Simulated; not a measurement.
# IO radical: the potential curve near its minimum, part 3 of 3

The task, for IO radical: the potential curve near its minimum. Spin multiplicity 2.

Gaussian bases. The steps go on from the part before.

**39. Bond length 2.1283 Å, B3LYP-D4/def2-QZVPP**

The input, input.yaml:

```yaml
crystal:
  periodic: [false, false, false]
  atoms:
    - { symbol: O, position_ang: [0.0, 0.0, 0.0] }
    - { symbol: I, position_ang: [0.0, 0.0, 2.1283] }
magnetization:
  spin_polarized: true
  initial_magnetization: 1
basis:
  gaussian: { orbitals: def2-QZVPP.json }
hamiltonian:
  xc: { name: B3LYP }
  dispersion: d4
```

Launch:

```
$ dft run input.yaml --threads 2 --pin off --max-ram 5120MiB --backend cpu --events-out ev --progress --plain --runs-dir out
```

Standard output, shortened:

```text
Warning: RAYON_NUM_THREADS=2 ignored (pool sized by the plan → 2); use --threads N
[...]
Functional definition: B3LYP
[...]
603 factors; their error is unknown
[...]
mean field -10148.70543841 eV, -372.9580458219 hartree, gradient 3.2e-5 eV, S^2 0.763846; 1 other end points of the search recorded, 0 dependent functions left out
reference -10148.70561836 eV, -372.9580524351 hartree; 17, 16 occupied and 122, 123 virtual orbitals, 603 factors
Total energy: -10148.74556158 eV, -372.9595203214 hartree
```

Run time: 5.1 s. Hardware: 2 threads of Intel Xeon at 2.50GHz (Skylake/Cascade Lake), shared host; peak memory 0.23 GiB.

**40. Bond length 1.6429 Å, CCSD(T)/def2-QZVPP**

The input, input.yaml:

```yaml
crystal:
  periodic: [false, false, false]
  atoms:
    - { symbol: O, position_ang: [0.0, 0.0, 0.0] }
    - { symbol: I, position_ang: [0.0, 0.0, 1.6429] }
magnetization:
  spin_polarized: true
  initial_magnetization: 1
basis:
  gaussian: { orbitals: def2-QZVPP.json }
correlation:
  method: ccsd_t
scf:
  omitted_lower_state_checks: [cluster_reference]
```

Launch:

```
$ dft run input.yaml --threads 2 --pin off --max-ram 5120MiB --backend cpu --events-out ev --progress --plain --runs-dir out
```

Standard output, shortened:

```text
Warning: RAYON_NUM_THREADS=2 ignored (pool sized by the plan → 2); use --threads N
[...]
Functional definition: HF
[...]
871 factors; integrals over basis functions are off by at most 6.5e-4 eV
[...]
mean field -10107.26646624 eV, -371.4351916830 hartree, gradient 1.1e-6 eV, S^2 0.781151; 2 other end points of the search recorded, 0 dependent functions left out
5 core orbitals not correlated: weight in the atoms' cores, before any rotation towards them, 1.000 or more for the frozen orbitals, at most 0.000 for the correlated occupied ones
reference -10107.26646624 eV, -371.4351916830 hartree; 12, 11 occupied and 122, 123 virtual orbitals, 871 factors
second order -24.31333322 eV of doubles, -0.00000000 eV of singles
cycle   1  -22.40331071 eV  change     1.9e0 eV  update   1.1e-1
[...]
cycle  11  -23.19423433 eV  change   -1.1e-5 eV  update   1.0e-5
perturbative correction -0.70146599 eV, -0.0257783996 hartree
Total energy: -10131.16216656 eV, -372.3133424728 hartree
Checks for a lower state left out: cluster_reference
```

It took 42 s on 2 threads of Intel Xeon at 2.50GHz (Skylake/Cascade Lake), shared host; peak memory 1.1 GiB.

**41. Bond length 1.7176 Å, CCSD(T)/def2-QZVPP**

input.yaml, as its differences from that of step 40:

```diff
@@ -4,3 +4,3 @@
     - { symbol: O, position_ang: [0.0, 0.0, 0.0] }
-    - { symbol: I, position_ang: [0.0, 0.0, 1.6429] }
+    - { symbol: I, position_ang: [0.0, 0.0, 1.7176] }
 magnetization:
```

Launch:

```
$ dft run input.yaml --threads 2 --pin off --max-ram 5120MiB --backend cpu --events-out ev --progress --plain --runs-dir out
```

Standard output, shortened:

```text
Warning: RAYON_NUM_THREADS=2 ignored (pool sized by the plan → 2); use --threads N
[...]
Functional definition: HF
[...]
871 factors; integrals over basis functions are off by at most 8.7e-4 eV
[...]
mean field -10107.91978546 eV, -371.4592007214 hartree, gradient 1.6e-6 eV, S^2 0.777632; 2 other end points of the search recorded, 0 dependent functions left out
5 core orbitals not correlated: weight in the atoms' cores, before any rotation towards them, 1.000 or more for the frozen orbitals, at most 0.000 for the correlated occupied ones
reference -10107.91978546 eV, -371.4592007214 hartree; 12, 11 occupied and 122, 123 virtual orbitals, 871 factors
second order -24.09243063 eV of doubles, -0.00000000 eV of singles
cycle   1  -22.26888993 eV  change     1.8e0 eV  update   1.2e-1
[...]
cycle  12  -23.13881752 eV  change   -9.6e-6 eV  update   8.0e-6
perturbative correction -0.71428663 eV, -0.0262495496 hartree
Total energy: -10131.77288961 eV, -372.3357861308 hartree
Checks for a lower state left out: cluster_reference
```

Run time: 42 s. Hardware: 2 threads of Intel Xeon at 2.50GHz (Skylake/Cascade Lake), shared host; peak memory 1.1 GiB.

**42. Bond length 1.783 Å, CCSD(T)/def2-QZVPP**

input.yaml, as its differences from that of step 41:

```diff
@@ -4,3 +4,3 @@
     - { symbol: O, position_ang: [0.0, 0.0, 0.0] }
-    - { symbol: I, position_ang: [0.0, 0.0, 1.7176] }
+    - { symbol: I, position_ang: [0.0, 0.0, 1.783] }
 magnetization:
```

Launch:

```
$ dft run input.yaml --threads 2 --pin off --max-ram 5120MiB --backend cpu --events-out ev --progress --plain --runs-dir out
```

Standard output, shortened:

```text
Warning: RAYON_NUM_THREADS=2 ignored (pool sized by the plan → 2); use --threads N
[...]
Functional definition: HF
[...]
871 factors; integrals over basis functions are off by at most 8.7e-4 eV
[...]
mean field -10108.25543973 eV, -371.4715357884 hartree, gradient 5.0e-6 eV, S^2 0.775000; 2 other end points of the search recorded, 0 dependent functions left out
5 core orbitals not correlated: weight in the atoms' cores, before any rotation towards them, 1.000 or more for the frozen orbitals, at most 0.000 for the correlated occupied ones
reference -10108.25543973 eV, -371.4715357884 hartree; 12, 11 occupied and 122, 123 virtual orbitals, 871 factors
second order -23.93986960 eV of doubles, -0.00000000 eV of singles
cycle   1  -22.17455703 eV  change     1.8e0 eV  update   1.2e-1
[...]
cycle  12  -23.06609925 eV  change   -2.0e-5 eV  update   1.4e-5
perturbative correction -0.72319763 eV, -0.0265770228 hartree
Total energy: -10132.04473661 eV, -372.3457763237 hartree
Checks for a lower state left out: cluster_reference
```

Wall time 43 s (2 threads of Intel Xeon at 2.50GHz (Skylake/Cascade Lake), shared host); peak memory 1.1 GiB.

**43. Bond length 1.8296 Å, CCSD(T)/def2-QZVPP**

input.yaml, as its differences from that of step 42:

```diff
@@ -4,3 +4,3 @@
     - { symbol: O, position_ang: [0.0, 0.0, 0.0] }
-    - { symbol: I, position_ang: [0.0, 0.0, 1.783] }
+    - { symbol: I, position_ang: [0.0, 0.0, 1.8296] }
 magnetization:
```

Launch:

```
$ dft run input.yaml --threads 2 --pin off --max-ram 5120MiB --backend cpu --events-out ev --progress --plain --runs-dir out
```

Standard output, shortened:

```text
Warning: RAYON_NUM_THREADS=2 ignored (pool sized by the plan → 2); use --threads N
[...]
Functional definition: HF
[...]
871 factors; integrals over basis functions are off by at most 8.9e-4 eV
[...]
mean field -10108.39151746 eV, -371.4765365528 hartree, gradient 2.4e-6 eV, S^2 0.775195; 3 other end points of the search recorded, 0 dependent functions left out
5 core orbitals not correlated: weight in the atoms' cores, before any rotation towards them, 1.000 or more for the frozen orbitals, at most 0.000 for the correlated occupied ones
reference -10108.39151746 eV, -371.4765365528 hartree; 12, 11 occupied and 122, 123 virtual orbitals, 871 factors
second order -23.86078024 eV of doubles, -0.00000000 eV of singles
cycle   1  -22.12528853 eV  change     1.7e0 eV  update   1.2e-1
[...]
cycle  13  -23.01225705 eV  change    7.4e-6 eV  update   6.4e-6
perturbative correction -0.72836678 eV, -0.0267669855 hartree
Total energy: -10132.13214129 eV, -372.3489883867 hartree
Checks for a lower state left out: cluster_reference
```

Run time: 40 s. Hardware: 2 threads of Intel Xeon at 2.50GHz (Skylake/Cascade Lake), shared host; peak memory 1.1 GiB.

**44. Bond length 1.867 Å, CCSD(T)/def2-QZVPP**

input.yaml, as its differences from that of step 43:

```diff
@@ -4,3 +4,3 @@
     - { symbol: O, position_ang: [0.0, 0.0, 0.0] }
-    - { symbol: I, position_ang: [0.0, 0.0, 1.8296] }
+    - { symbol: I, position_ang: [0.0, 0.0, 1.867] }
 magnetization:
```

Launch:

```
$ dft run input.yaml --threads 2 --pin off --max-ram 5120MiB --backend cpu --events-out ev --progress --plain --runs-dir out
```

Standard output, shortened:

```text
Warning: RAYON_NUM_THREADS=2 ignored (pool sized by the plan → 2); use --threads N
[...]
Functional definition: HF
[...]
871 factors; integrals over basis functions are off by at most 9.6e-4 eV
[...]
mean field -10108.45084588 eV, -371.4787168321 hartree, gradient 3.0e-6 eV, S^2 0.777598; 6 other end points of the search recorded, 0 dependent functions left out
5 core orbitals not correlated: weight in the atoms' cores, before any rotation towards them, 1.000 or more for the frozen orbitals, at most 0.000 for the correlated occupied ones
reference -10108.45084588 eV, -371.4787168321 hartree; 12, 11 occupied and 122, 123 virtual orbitals, 871 factors
second order -23.81075735 eV of doubles, -0.00000000 eV of singles
cycle   1  -22.09405871 eV  change     1.7e0 eV  update   1.2e-1
[...]
cycle  13  -22.97124656 eV  change    9.4e-6 eV  update   7.9e-6
perturbative correction -0.73183237 eV, -0.0268943435 hartree
Total energy: -10132.15392481 eV, -372.3497889161 hartree
Checks for a lower state left out: cluster_reference
```

Run time: 48 s. Hardware: 2 threads of Intel Xeon at 2.50GHz (Skylake/Cascade Lake), shared host; peak memory 1.1 GiB.

**45. Bond length 1.9136 Å, CCSD(T)/def2-QZVPP**

input.yaml, as its differences from that of step 44:

```diff
@@ -4,3 +4,3 @@
     - { symbol: O, position_ang: [0.0, 0.0, 0.0] }
-    - { symbol: I, position_ang: [0.0, 0.0, 1.867] }
+    - { symbol: I, position_ang: [0.0, 0.0, 1.9136] }
 magnetization:
```

Launch:

```
$ dft run input.yaml --threads 2 --pin off --max-ram 5120MiB --backend cpu --events-out ev --progress --plain --runs-dir out
```

Standard output, shortened:

```text
Warning: RAYON_NUM_THREADS=2 ignored (pool sized by the plan → 2); use --threads N
[...]
Functional definition: HF
[...]
871 factors; integrals over basis functions are off by at most 1.0e-3 eV
[...]
mean field -10108.47437557 eV, -371.4795815320 hartree, gradient 3.0e-6 eV, S^2 0.785834; 11 other end points of the search recorded, 0 dependent functions left out
5 core orbitals not correlated: weight in the atoms' cores, before any rotation towards them, 1.000 or more for the frozen orbitals, at most 0.000 for the correlated occupied ones
reference -10108.47437557 eV, -371.4795815320 hartree; 12, 11 occupied and 122, 123 virtual orbitals, 871 factors
second order -23.75694110 eV of doubles, -0.00000000 eV of singles
cycle   1  -22.06043441 eV  change     1.7e0 eV  update   1.2e-1
[...]
cycle  13  -22.92420336 eV  change    1.4e-5 eV  update   1.0e-5
perturbative correction -0.73545044 eV, -0.0270273053 hartree
Total energy: -10132.13402937 eV, -372.3490577721 hartree
Checks for a lower state left out: cluster_reference
```

Run time: 62 s. Hardware: 2 threads of Intel Xeon at 2.50GHz (Skylake/Cascade Lake), shared host; peak memory 1.1 GiB.

**46. Bond length 1.9696 Å, CCSD(T)/def2-QZVPP**

input.yaml, as its differences from that of step 45:

```diff
@@ -4,3 +4,3 @@
     - { symbol: O, position_ang: [0.0, 0.0, 0.0] }
-    - { symbol: I, position_ang: [0.0, 0.0, 1.9136] }
+    - { symbol: I, position_ang: [0.0, 0.0, 1.9696] }
 magnetization:
```

Launch:

```
$ dft run input.yaml --threads 2 --pin off --max-ram 5120MiB --backend cpu --events-out ev --progress --plain --runs-dir out
```

Standard output, shortened:

```text
Warning: RAYON_NUM_THREADS=2 ignored (pool sized by the plan → 2); use --threads N
[...]
Functional definition: HF
[...]
873 factors; integrals over basis functions are off by at most 8.7e-4 eV
[...]
mean field -10108.44699338 eV, -371.4785752554 hartree, gradient 1.9e-6 eV, S^2 0.813719; 12 other end points of the search recorded, 0 dependent functions left out
5 core orbitals not correlated: weight in the atoms' cores, before any rotation towards them, 1.000 or more for the frozen orbitals, at most 0.000 for the correlated occupied ones
reference -10108.44699338 eV, -371.4785752554 hartree; 12, 11 occupied and 122, 123 virtual orbitals, 873 factors
second order -23.67991372 eV of doubles, -0.00000000 eV of singles
cycle   1  -22.01207749 eV  change     1.7e0 eV  update   1.2e-1
[...]
cycle  14  -22.87109543 eV  change    8.7e-8 eV  update   6.0e-6
perturbative correction -0.73926218 eV, -0.0271673840 hartree
Total energy: -10132.05735099 eV, -372.3462398938 hartree
Checks for a lower state left out: cluster_reference
```

Wall time 66 s (2 threads of Intel Xeon at 2.50GHz (Skylake/Cascade Lake), shared host); peak memory 1.1 GiB.

**47. Bond length 2.035 Å, CCSD(T)/def2-QZVPP**

input.yaml, as its differences from that of step 46:

```diff
@@ -4,3 +4,3 @@
     - { symbol: O, position_ang: [0.0, 0.0, 0.0] }
-    - { symbol: I, position_ang: [0.0, 0.0, 1.9696] }
+    - { symbol: I, position_ang: [0.0, 0.0, 2.035] }
 magnetization:
```

Launch:

```
$ dft run input.yaml --threads 2 --pin off --max-ram 5120MiB --backend cpu --events-out ev --progress --plain --runs-dir out
```

Standard output, shortened:

```text
Warning: RAYON_NUM_THREADS=2 ignored (pool sized by the plan → 2); use --threads N
[...]
Functional definition: HF
[...]
871 factors; integrals over basis functions are off by at most 1.1e-3 eV
[...]
mean field -10108.37498494 eV, -371.4759289941 hartree, gradient 8.0e-6 eV, S^2 0.907526; 9 other end points of the search recorded, 0 dependent functions left out
5 core orbitals not correlated: weight in the atoms' cores, before any rotation towards them, 1.000 or more for the frozen orbitals, at most 0.000 for the correlated occupied ones
reference -10108.37498494 eV, -371.4759289941 hartree; 12, 11 occupied and 122, 123 virtual orbitals, 871 factors
second order -23.49150542 eV of doubles, -0.00000000 eV of singles
cycle   1  -21.88998710 eV  change     1.6e0 eV  update   1.2e-1
[...]
cycle  14  -22.79502740 eV  change    1.2e-5 eV  update   1.3e-5
perturbative correction -0.74451366 eV, -0.0273603723 hartree
Total energy: -10131.91452600 eV, -372.3409911721 hartree
Checks for a lower state left out: cluster_reference
```

It took 59 s on 2 threads of Intel Xeon at 2.50GHz (Skylake/Cascade Lake), shared host; peak memory 1.1 GiB.

**48. Bond length 2.1283 Å, CCSD(T)/def2-QZVPP**

input.yaml, as its differences from that of step 47:

```diff
@@ -4,3 +4,3 @@
     - { symbol: O, position_ang: [0.0, 0.0, 0.0] }
-    - { symbol: I, position_ang: [0.0, 0.0, 2.035] }
+    - { symbol: I, position_ang: [0.0, 0.0, 2.1283] }
 magnetization:
```

Launch:

```
$ dft run input.yaml --threads 2 --pin off --max-ram 5120MiB --backend cpu --events-out ev --progress --plain --runs-dir out
```

Standard output, shortened:

```text
Warning: RAYON_NUM_THREADS=2 ignored (pool sized by the plan → 2); use --threads N
[...]
Functional definition: HF
[...]
874 factors; integrals over basis functions are off by at most 6.4e-4 eV
[...]
mean field -10108.28999650 eV, -371.4728057264 hartree, gradient 4.8e-6 eV, S^2 1.129046; 12 other end points of the search recorded, 0 dependent functions left out
5 core orbitals not correlated: weight in the atoms' cores, before any rotation towards them, 1.000 or more for the frozen orbitals, at most 0.000 for the correlated occupied ones
reference -10108.28999650 eV, -371.4728057264 hartree; 12, 11 occupied and 122, 123 virtual orbitals, 874 factors
second order -23.04297027 eV of doubles, -0.00000000 eV of singles
cycle   1  -21.57313759 eV  change     1.5e0 eV  update   1.2e-1
[...]
cycle  15  -22.60106351 eV  change    2.0e-5 eV  update   1.5e-5
perturbative correction -0.75300293 eV, -0.0276723471 hartree
Total energy: -10131.64406294 eV, -372.3310518381 hartree
Checks for a lower state left out: cluster_reference
```

Run time: 74 s. Hardware: 2 threads of Intel Xeon at 2.50GHz (Skylake/Cascade Lake), shared host; peak memory 1.1 GiB.

**49. Geometries side by side**

```tsv
level	O1–I2 (Å)	rotational constants (MHz)	dipole (D)	CPU time
PBE0-D4/def2-TZVPP	1.8670	10207	2.36	29 s
```

Constants are for the commonest isotopes at the equilibrium geometry; times are CPU times of the relaxations.

**50. All points**

Energy above each level's lowest point, in eV:

```tsv
bond length (Å)	PBE0-D4/def2-QZVPP	PBE-D4/def2-QZVPP	r2SCAN-D4/def2-QZVPP	B3LYP-D4/def2-QZVPP	CCSD(T)/def2-QZVPP
1.6429	0.9432	1.1070	1.0216	1.0676	0.9918
1.7176	0.3467	0.4475	0.3957	0.4255	0.3810
1.783	0.0886	0.1405	0.1142	0.1306	0.1092
1.8296	0.0122	0.0338	0.0229	0.0301	0.0218
1.867	0.0000	0.0000	0.0000	0.0000	0.0000
1.9136	0.0325	0.0093	0.0207	0.0121	0.0199
1.9696	0.1246	0.0790	0.1012	0.0826	0.0966
2.035	0.2839	0.2194	0.2500	0.2206	0.2394
2.1283	0.5702	0.4906	0.5264	0.4827	0.5099
```

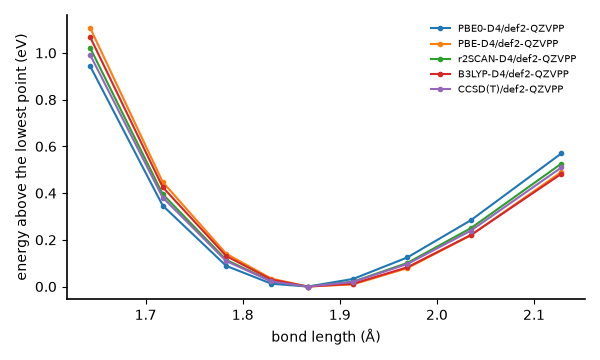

The curves; lines join the points.

From a polynomial through each level's points:

```tsv
level	re (Å)	ωe (cm⁻¹)	CPU time of the points
PBE0-D4/def2-QZVPP	1.8602	701	70 s
PBE-D4/def2-QZVPP	1.8815	686	74 s
r2SCAN-D4/def2-QZVPP	1.8710	691	2.1 min
B3LYP-D4/def2-QZVPP	1.8787	679	67 s
CCSD(T)/def2-QZVPP	1.8709	675	15 min
```

**51. Summary of results**

The summary covers parts 1 to 3.

| quantity | value |
| --- | --- |
| O1–I2 at PBE0-D4/def2-TZVPP | 1.867 Å |
| re, CCSD(T)/def2-QZVPP | 1.8709 Å |
| ωe, CCSD(T)/def2-QZVPP | 675 cm⁻¹ |

In words: Measured dipole moment of IO: 2.45 D (Liu, Meijer, Perez-Rios, Phys. Chem. Chem. Phys. 22 (2020) 24191). This calculation gives 2.36 D (-3.6 %). That is PBE0-D4/def2-TZVPP. The minimum moves by 0.021 Å and the harmonic frequency by 26 cm⁻¹ across the levels. A T1 diagnostic of 0.048 (charge +0) lies over the usual mark for one of the runs, a hint of some multireference character there. <S²> exceeds the pure value by up to 0.38: some mean fields break spin symmetry, which blurs their results. Heavy atoms carry effective core potentials in def2 sets, and spin-orbit coupling is left out.
